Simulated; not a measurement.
# C₂H₈N₂Sn: one molecule under many settings, part 2 of 2

Gaussian basis; the settings change from run to run. Earlier steps stand in the parts before.

**5. revPBE/ANO-RCC-VTZP**

Set apart from the defaults: multiplicity 3, atoms shaken by 0.08 Å.

Input file in.yaml:

```yaml
crystal:
  periodic: [false, false, false]
  atoms:
    - {symbol: C, position_ang: [-0.868677, -0.640630, 0.610579]}
    - {symbol: N, position_ang: [0.352534, -0.257973, -0.031788]}
    - {symbol: C, position_ang: [1.375061, -1.393203, -0.148502]}
    - {symbol: Sn, position_ang: [0.872330, 1.486275, -1.152666]}
    - {symbol: N, position_ang: [-0.764557, 2.530359, -0.322078]}
    - {symbol: H, position_ang: [-0.613032, -0.688003, 1.687309]}
    - {symbol: H, position_ang: [-1.331753, -1.606653, 0.182827]}
    - {symbol: H, position_ang: [-1.409411, 0.079659, 0.557585]}
    - {symbol: H, position_ang: [1.601759, -1.701683, 0.977661]}
    - {symbol: H, position_ang: [2.311020, -1.203056, -0.682030]}
    - {symbol: H, position_ang: [0.949779, -2.486087, -0.530205]}
    - {symbol: H, position_ang: [-1.385933, 2.234095, 0.251953]}
    - {symbol: H, position_ang: [-0.834781, 3.453615, -0.716071]}
basis:
  gaussian: {orbitals: ANO-RCC-VTZP}
magnetization: {spin_polarized: true, initial_magnetization: 2}
hamiltonian: {xc: {name: revPBE}}
output: {forces: true}
```

On the command line:

```sh
> dft run in.yaml --threads 4 --pin off --events-out ev --progress --plain --max-ram 11315MiB
```

Log, cut to the lines that bear on the results:

```text
Functional definition: revPBE
  name "revPBE"
  cite "Zhang & Yang, Phys. Rev. Lett. 80, 890 (1998) doi:10.1103/PhysRevLett.80.890"
  cite "Perdew, Burke & Ernzerhof, Phys. Rev. Lett. 77, 3865 (1996) doi:10.1103/PhysRevLett.77.3865"
[...]
2002 factors; their error is unknown
[...]
mean field -173250.71159659 eV, -6366.8462176244 hartree, gradient 1.5e-5 eV, S^2 2.006183; 6 other end points of the search recorded, 0 dependent functions left out
[...]
reference -173250.71172570 eV, -6366.8462223694 hartree; 43, 41 occupied and 257, 259 virtual orbitals, 2002 factors
Total energy: -173250.71172570 eV, -6366.8462223694 hartree
Relativity: scalar
Atom 0 at    -0.868677    -0.640630     0.610579 Å, force     6.285827    -8.749933     0.475074 eV/Å
Atom 1 at     0.352534    -0.257973    -0.031788 Å, force     2.042259    -3.134027    -0.374983 eV/Å
[...]
Atom 3 at     0.872330     1.486275    -1.152666 Å, force     0.896099     0.936843    -1.130524 eV/Å
Atom 4 at    -0.764557     2.530359    -0.322078 Å, force     5.398551     1.978399    -4.997740 eV/Å
Atom 5 at    -0.613032    -0.688003     1.687309 Å, force    -0.192352    -0.811829     0.144388 eV/Å
Atom 6 at    -1.331753    -1.606653     0.182827 Å, force     0.496528     1.099188     0.784141 eV/Å
Atom 7 at    -1.409411     0.079659     0.557585 Å, force    -7.292274     8.502472    -0.957805 eV/Å
Atom 8 at     1.601759    -1.701683     0.977661 Å, force    -0.024317     0.662929    -1.787739 eV/Å
Atom 9 at     2.311020    -1.203056    -0.682030 Å, force    -0.218427     0.546016    -0.016538 eV/Å
Atom 10 at     0.949779    -2.486087    -0.530205 Å, force     0.494976     2.642301     0.426346 eV/Å
Atom 11 at    -1.385933     2.234095     0.251953 Å, force    -5.354924    -1.913090     4.955282 eV/Å
Atom 12 at    -0.834781     3.453615    -0.716071 Å, force    -0.578159     0.402320     0.286728 eV/Å
Dipole moment:    -0.336330    -0.567376     0.460729 e Å
```

It took 31 s on 4 threads of Intel Xeon Platinum 8259CL at 2.50GHz, shared host; peak memory 1.3 GiB.

Largest force 11.242 eV/Å, dipole 3.86 D, ⟨S²⟩ 2.006.

**6. SPW92/def2-SVP**

This run has atoms shaken by 0.08 Å, a point charge of 0.50 e beside it.

Input file in.yaml:

```yaml
crystal:
  periodic: [false, false, false]
  atoms:
    - {symbol: C, position_ang: [-0.815674, -0.630071, 0.534670]}
    - {symbol: N, position_ang: [0.410563, -0.231753, -0.071260]}
    - {symbol: C, position_ang: [1.287782, -1.411076, -0.197523]}
    - {symbol: Sn, position_ang: [0.902169, 1.253691, -1.013986]}
    - {symbol: N, position_ang: [-0.723472, 2.367365, -0.396696]}
    - {symbol: H, position_ang: [-0.534262, -0.593773, 1.696495]}
    - {symbol: H, position_ang: [-1.089863, -1.454360, 0.211897]}
    - {symbol: H, position_ang: [-1.417248, 0.161901, 0.462901]}
    - {symbol: H, position_ang: [1.550445, -1.638249, 0.810902]}
    - {symbol: H, position_ang: [2.253521, -1.047954, -0.808047]}
    - {symbol: H, position_ang: [0.949084, -2.300194, -0.704266]}
    - {symbol: H, position_ang: [-1.469669, 2.404587, 0.030362]}
    - {symbol: H, position_ang: [-0.877206, 3.483772, -0.642937]}
basis:
  gaussian: {orbitals: def2-SVP, point_charges: [{charge: 0.50, position_ang: [5.896, -0.925, 0.800]}]}
hamiltonian: {xc: {name: SPW92}}
```

The command is unchanged.

Log:

```text
Functional definition: SPW92
  name "SPW92"
  cite "Dirac, Proc. Camb. Phil. Soc. 26, 376 (1930) doi:10.1017/S0305004100016108"
  cite "Slater, Phys. Rev. 81, 385 (1951) doi:10.1103/PhysRev.81.385"
  cite "Perdew & Wang, Phys. Rev. B 45, 13244 (1992) doi:10.1103/PhysRevB.45.13244"
  exchange = slater_x
  correlation = pw_c
1415 factors; their error is unknown
mean field evaluation 1: about -10931.1640 eV, gradient 1.0e2 eV
mean field evaluation 2: about -10802.1454 eV, gradient 2.1e2 eV
mean field evaluation 4: about -10952.9200 eV, gradient 2.5e1 eV
mean field evaluation 8: about -10954.2402 eV, gradient 3.6e-1 eV
mean field evaluation 16: about -10954.1821 eV, gradient 1.3e-4 eV
mean field -10954.18211909 eV, -402.5587678652 hartree, gradient 3.9e-5 eV, S^2 0.000000; 0 other end points of the search recorded, 0 dependent functions left out
reference -10954.18215360 eV, -402.5587691333 hartree; 28, 28 occupied and 94, 94 virtual orbitals, 1415 factors
Total energy: -10954.18215360 eV, -402.5587691333 hartree
```

Wall time 0.7 s (4 threads of Intel Xeon Platinum 8259CL at 2.50GHz, shared host).

**7. r2SCAN50/def2-TZVP**

Set apart from the defaults: density fitting with def2-universal-jkfit.

Input file in.yaml:

```yaml
crystal:
  periodic: [false, false, false]
  atoms:
    - {symbol: C, position_ang: [-0.814674, -0.623025, 0.578267]}
    - {symbol: N, position_ang: [0.386373, -0.311087, -0.143100]}
    - {symbol: C, position_ang: [1.314845, -1.410106, -0.166028]}
    - {symbol: Sn, position_ang: [0.895430, 1.441644, -1.042234]}
    - {symbol: N, position_ang: [-0.730309, 2.497024, -0.464441]}
    - {symbol: H, position_ang: [-0.625179, -0.785809, 1.650731]}
    - {symbol: H, position_ang: [-1.282025, -1.541967, 0.192556]}
    - {symbol: H, position_ang: [-1.552884, 0.175031, 0.485584]}
    - {symbol: H, position_ang: [1.637609, -1.699898, 0.845835]}
    - {symbol: H, position_ang: [2.213386, -1.148783, -0.733960]}
    - {symbol: H, position_ang: [0.875775, -2.305424, -0.632050]}
    - {symbol: H, position_ang: [-1.447671, 2.219486, 0.186951]}
    - {symbol: H, position_ang: [-0.850278, 3.458012, -0.743210]}
basis:
  gaussian: {orbitals: def2-TZVP, fitting: {mean_field: def2-universal-jkfit}}
hamiltonian: {xc: {name: r2SCAN50}}
```

The command is unchanged.

Log, cut to the lines that bear on the results:

```text
Functional definition: r2SCAN50
  name "r2SCAN50"
  cite "Bursch, Neugebauer, Ehlert & Grimme, J. Chem. Phys. 156, 134105 (2022) doi:10.1063/5.0086040"
  cite "Furness, Kaplan, Ning, Perdew & Sun, J. Phys. Chem. Lett. 11, 8208 (2020) doi:10.1021/acs.jpclett.0c02405"
  cite "Furness, Kaplan, Ning, Perdew & Sun, J. Phys. Chem. Lett. 11, 9248 (2020) doi:10.1021/acs.jpclett.0c03077"
  parent r2scan
[...]
666 factors; integrals over basis functions are off by at most 4.3e-1 eV
[...]
mean field -11014.86545202 eV, -404.7888392176 hartree, gradient 5.6e-5 eV, S^2 0.000000; 0 other end points of the search recorded, 0 dependent functions left out
reference -11014.86546073 eV, -404.7888395380 hartree; 28, 28 occupied and 194, 194 virtual orbitals, 666 factors
Total energy: -11014.86546073 eV, -404.7888395380 hartree
```

Wall time 3.7 s (4 threads of Intel Xeon Platinum 8259CL at 2.50GHz, shared host); peak memory 0.41 GiB.

**8. wPBEh/ANO-RCC-VTZP**

Set apart from the defaults: charge -1, multiplicity 2, the search for lower states set to full.

Changes to in.yaml since step 7:

```diff
@@ -17,3 +17,7 @@
 basis:
-  gaussian: {orbitals: def2-TZVP, fitting: {mean_field: def2-universal-jkfit}}
-hamiltonian: {xc: {name: r2SCAN50}}
+  gaussian: {orbitals: ANO-RCC-VTZP}
+total_charge: -1
+magnetization: {spin_polarized: true, initial_magnetization: 1}
+hamiltonian: {xc: {name: wPBEh}}
+scf: {lower_state_search: full}
+output: {forces: true}
```

Launched as before.

Log, cut to the lines that bear on the results:

```text
Functional definition: wPBEh
  name "wPBEh"
  cite "Heyd, Scuseria & Ernzerhof, J. Chem. Phys. 118, 8207 (2003) doi:10.1063/1.1564060"
  cite "Krukau, Vydrov, Izmaylov & Scuseria, J. Chem. Phys. 125, 224106 (2006) doi:10.1063/1.2404663"
  cite "Heyd & Scuseria, J. Chem. Phys. 120, 7274 (2004) doi:10.1063/1.1668634"
  cite "Ernzerhof & Perdew, J. Chem. Phys. 109, 3313 (1998) doi:10.1063/1.476928"
  cite "Perdew, Burke & Ernzerhof, Phys. Rev. Lett. 77, 3865 (1996) doi:10.1103/PhysRevLett.77.3865"
  parent pbe
[...]
2180 factors; their error is unknown
154 factors; integrals over basis functions are off by at most 2.6e-6 eV
[...]
mean field -173244.15180482 eV, -6366.6051497233 hartree, gradient 1.4e-5 eV, S^2 0.753125; 11 other end points of the search recorded, 0 dependent functions left out
[...]
Atom 3 at     0.895430     1.441644    -1.042234 Å, force     1.553548     0.480026    -1.018171 eV/Å
Atom 4 at    -0.730309     2.497024    -0.464441 Å, force    -1.152835     0.606378     0.364461 eV/Å
Atom 5 at    -0.625179    -0.785809     1.650731 Å, force    -0.034833    -0.051777     0.240706 eV/Å
Atom 6 at    -1.282025    -1.541967     0.192556 Å, force    -0.157189    -0.178577    -0.016245 eV/Å
Atom 7 at    -1.552884     0.175031     0.485584 Å, force     0.005785     0.032763    -0.011834 eV/Å
Atom 8 at     1.637609    -1.699898     0.845835 Å, force     0.112655    -0.092256     0.173081 eV/Å
Atom 9 at     2.213386    -1.148783    -0.733960 Å, force    -0.021309     0.043174     0.011463 eV/Å
Atom 10 at     0.875775    -2.305424    -0.632050 Å, force    -0.033981    -0.183335    -0.075658 eV/Å
Atom 11 at    -1.447671     2.219486     0.186951 Å, force     0.045858     0.083143     0.044790 eV/Å
Atom 12 at    -0.850278     3.458012    -0.743210 Å, force    -0.009977    -0.077215     0.030887 eV/Å
Dipole moment:    -0.300019    -0.064230     0.145155 e Å
```

Run time: 1.9 min. Hardware: 4 threads of Intel Xeon Platinum 8259CL at 2.50GHz, shared host; peak memory 2.6 GiB.

Largest force 1.918 eV/Å, ⟨S²⟩ 0.753.

**9. All runs side by side**

| level | charge | multiplicity | geometry | functions | energy (eV) | time |
| --- | --- | --- | --- | --- | --- | --- |
| LC-wPBE/STO-3G | 0 | 1 | relaxed | 55 | -167423.433 | 2.3 s |
| B3LYP/x2c-TZVPPall | 0 | 1 | shaken | 296 | -173263.562 | 7.5 s |
| SPW92/x2c-TZVPPall | 0 | 1 | relaxed | 296 | -173056.169 | 3.7 s |
| revPBE/ANO-RCC-VTZP | 0 | 3 | shaken | 300 | -173250.712 | 31 s |
| SPW92/def2-SVP | 0 | 1 | shaken, point charge | 122 | -10954.182 | 0.7 s |
| r2SCAN50/def2-TZVP | 0 | 1 | relaxed | 222 | -11014.865 | 3.7 s |
| wPBEh/ANO-RCC-VTZP | -1 | 2 | relaxed | 300 | -173244.152 | 1.9 min |

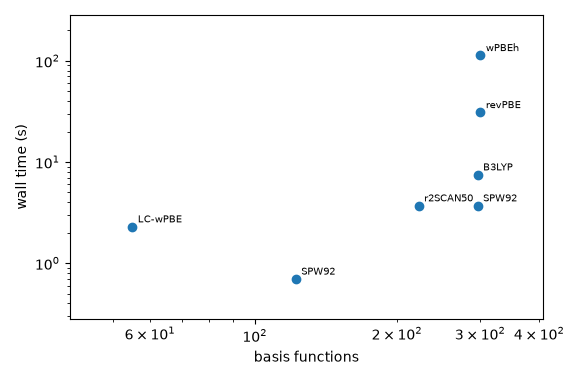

Wall time against the number of basis functions (shared host).

**10. What came out**

The summary covers parts 1 to 2.

```
                                         quantity                        value
                                             runs                            7
                                         quickest        SPW92/def2-SVP, 0.7 s
                                          slowest  wPBEh/ANO-RCC-VTZP, 1.9 min
spread of total energies, same state and geometry                  162041.3 eV
                  dipole, same state and geometry               0.72 to 1.05 D
```

What this shows: Run time spans a factor of 162, from SPW92/def2-SVP to wPBEh/ANO-RCC-VTZP. The jobs differ in tasks and options as well as level. The totals spread over 162041 eV; they can't be compared across methods or bases. Some of these runs are scalar-relativistic and others not, which shifts the totals of all-electron atoms past neon by several eV an atom and more; core potentials, where a basis has them, take the core out of the total altogether. At the PBE0-D4/def2-TZVP geometry and in the same state, the sound runs without point charges leave forces up to 4.43 eV/Å (LC-wPBE/STO-3G), against 14.7 eV/Å where the atoms were moved.
